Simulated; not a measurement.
# SnO₂: electron bands by PBEsol and r²SCAN

Cassiterite (SnO₂) (space group P4₂/mnm, No. 136), a = 4.769 Å and c = 3.211 Å. The same cell and path were run with PBEsol and r²SCAN. Each set has its zero at its own valence-band top.

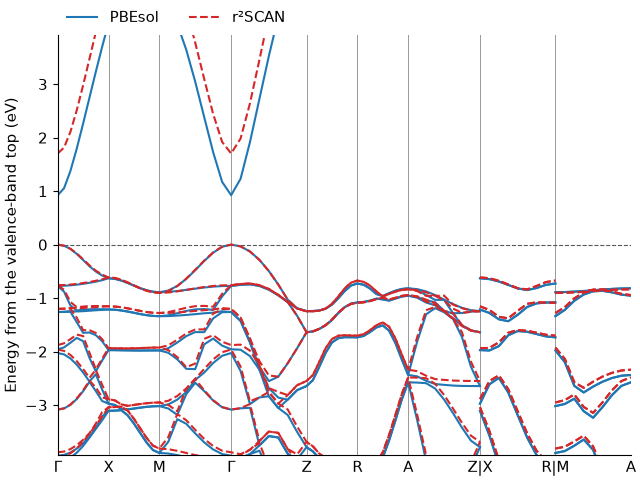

| functional | gap on the path (eV) | smallest vertical gap (eV) | valence top | conduction bottom |
| --- | --- | --- | --- | --- |
| PBEsol | 0.92 | 0.92 | Γ | Γ |
| r²SCAN | 1.70 | 1.70 | Γ | Γ |

r²SCAN gives the widest gap on this path, 1.70 eV, and PBEsol the narrowest, 0.92 eV: 0.78 eV apart. Both band edges stay at the same points. Spin–orbit coupling is left out; with Sn in the crystal it would split and shift some of these bands, gaps included.

Unless a measurement is named, the values are calculated.

Run times and hardware (SCF, dense-mesh levels and bands, from a saved state, SnO2, 6 atoms, k-mesh 6×6×8, cutoff 600 eV), all on 4 threads of Arm Neoverse V1, shared host:

| level | dense mesh | wall time |
| --- | --- | --- |
| PBEsol | 10×10×16 | 11 s |
| r2SCAN | 10×10×14 | 16 s |

Each time is that of one step. Some steps read the files of earlier runs, which need not all be listed here.
